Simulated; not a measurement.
**Single-point calculation, with input and output: Ti16H (part 1 of 3)**

System: Ti16H (slab, 17 atoms in the cell).
Method: DFT PBE, scalar-relativistic, plane waves, PAW, PAW set soft_1, spin-polarised.

The structure derives from an entry of the Crystallography Open Database.

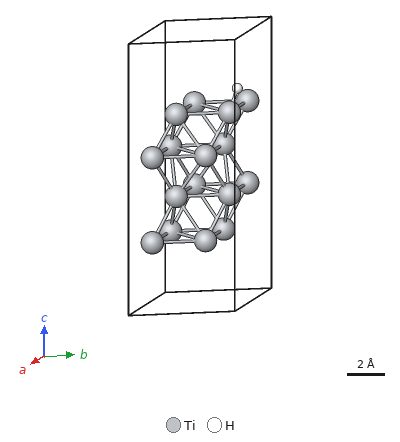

Fig. 1: The structure as given in the input (ball-and-stick view of the cell of the calculation, with the vacuum cut short, seen slightly off an axis).

**The input**
```yaml
crystal:
  lattice:
    - [5.8763264169, 0.0, 0.0]
    - [-2.9381632085, 5.089047958, 0.0]
    - [0.0, 0.0, 23.9042080978]
  atoms:
    - { symbol: Ti, position: [0.3333333333, 0.1666666667, 0.167334554] }
    - { symbol: Ti, position: [0.3333333333, 0.6666666667, 0.167334554] }
    - { symbol: Ti, position: [0.8333333333, 0.1666666667, 0.167334554] }
    - { symbol: Ti, position: [0.8333333333, 0.6666666667, 0.167334554] }
    - { symbol: Ti, position: [0.1666666667, 0.3333333333, 0.2646074985] }
    - { symbol: Ti, position: [0.1666666667, 0.8333333333, 0.2646074985] }
    - { symbol: Ti, position: [0.6666666667, 0.3333333333, 0.2646074985] }
    - { symbol: Ti, position: [0.6666666667, 0.8333333333, 0.2646074985] }
    - { symbol: Ti, position: [0.3333333333, 0.1666666667, 0.3656904064] }
    - { symbol: Ti, position: [0.3333333333, 0.6666666667, 0.3656904064] }
    - { symbol: Ti, position: [0.8333333333, 0.1666666667, 0.3656904064] }
    - { symbol: Ti, position: [0.8333333333, 0.6666666667, 0.3656904064] }
    - { symbol: Ti, position: [0.1666666667, 0.3333333333, 0.4561626996] }
    - { symbol: Ti, position: [0.1666666667, 0.8333333333, 0.4561626996] }
    - { symbol: Ti, position: [0.6666666667, 0.3333333333, 0.4561626996] }
    - { symbol: Ti, position: [0.6666666667, 0.8333333333, 0.4561626996] }
    - { symbol: H, position: [0.6111111111, -0.1111111111, 0.5084547477], spin: 1.0 }
basis:
  ecutwfc: 420
kpoints:
  mp_grid: { grid: [6, 6, 1] }
hamiltonian:
  xc: pbe
  pseudopotentials: { kind: paw, paw: { folder: soft_1 } }
scf:
  occupations: { method: gaussian, width: 0.1 }
output:
  forces: true
  eigenvalues: true
  populations: true
magnetization:
  spin_polarized: true
efield:
  axis: 3
  dipole_correction: true
  ramp_width: 0.04
```

Run as:
```bash
dft run input.yaml --threads 4 --pin off --max-ram 12288MiB --backend cpu --events-out ev --progress --plain --runs-dir out
```

**The program's output**
```
Engine: dft, aarch64-unknown-linux-gnu
Pseudopotentials: kind: paw
Pseudopotential: Ti, paw, valence charge 12, recommended cutoff 420 eV (normal), [file]
Pseudopotential: H, paw, valence charge 1, recommended cutoff 420 eV (normal), [file]
Functional definition: PBE
  parameter kappa = 0.804
  parameter beta = 0.06672455060314922
  exchange = pbe_x(kappa = kappa, mu = beta*pi^2/3)
  correlation = pbe_c(beta = beta)
Crystal: 17 atoms, lattice volume = 714.853 Å³
Basis set: ecut = 420 eV, 13927 PW (Γ), exchange–correlation on 80×80×320 points (8 copies of the dense FFT grid, shifted against one another)
Bands: 117, of which v1, the nominal top of the filled ones, is band 97 counted from 1 (96 counted from 0)
Symmetry: 2 space group operations
k-points: 13 of 36 (time reversal used)
Non-local potential: Ti, projectors of the file, l = 0: 3, l = 1: 2, l = 2: 3, l = 3: 1
Non-local potential: H, projectors of the file, l = 0: 2, l = 1: 1
PAW form: soft (Blöchl's): semilocal exchange-correlation on the pseudo side does not see the compensation charge
PAW one-centre angular grid: Ti, 590 points (default); XC on 64 Gauss nodes
PAW one-centre angular grid: H, 110 points (default); XC on 64 Gauss nodes
Initial density: superposition of atomic densities (neutral atoms: chi_scale 0, normalization atom)
Starting moments: Σ|m| = 1 μB on 1 of 17 sites
Initial wavefunctions: pseudopotential atomic-orbital guess
Functional: x = pbe(κ = 0.804, μ = 0.2195149727645171), c = pbe(β = 0.06672455060314922)
```

Cost: the PBE single point behind this (17 atoms in its input) took 9.5 min of wall time on 4 threads of Arm Neoverse N1, with a peak memory of 2.7 GiB. The host was shared, so the time is rough. The program was a development build.
